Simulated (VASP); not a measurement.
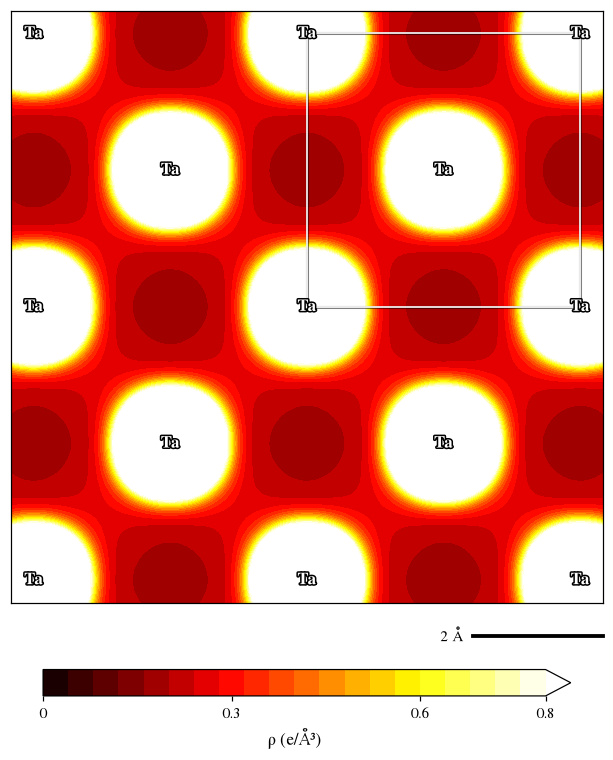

Figure. Ta. Valence charge density (pseudo) on the (001) plane of the conventional cell.

Space group Fm-3m; computed pressure about −6 GPa in this cell; spin-polarised.

The calculation used Kohn-Sham DFT of a periodic cell, r2SCANh with D3(BJ), VASP PAW PBE potentials, recommended in VASP.

In a PAW calculation such maps are meaningful between the atoms, not at the nuclei.

What do the fields say about this system?

Atoms in the plane: Ta. Ta–Ta (2.98 Å): ρ is about 0.27 e/Å³ halfway. Between the atoms the lowest density in this plane is 0.18 e/Å³.

Cost: the r2SCANh+D3(BJ) single point behind this took 11 min (wall time) on one MPI rank of Intel Xeon 6975P-C (Granite Rapids). The host was shared with other jobs.
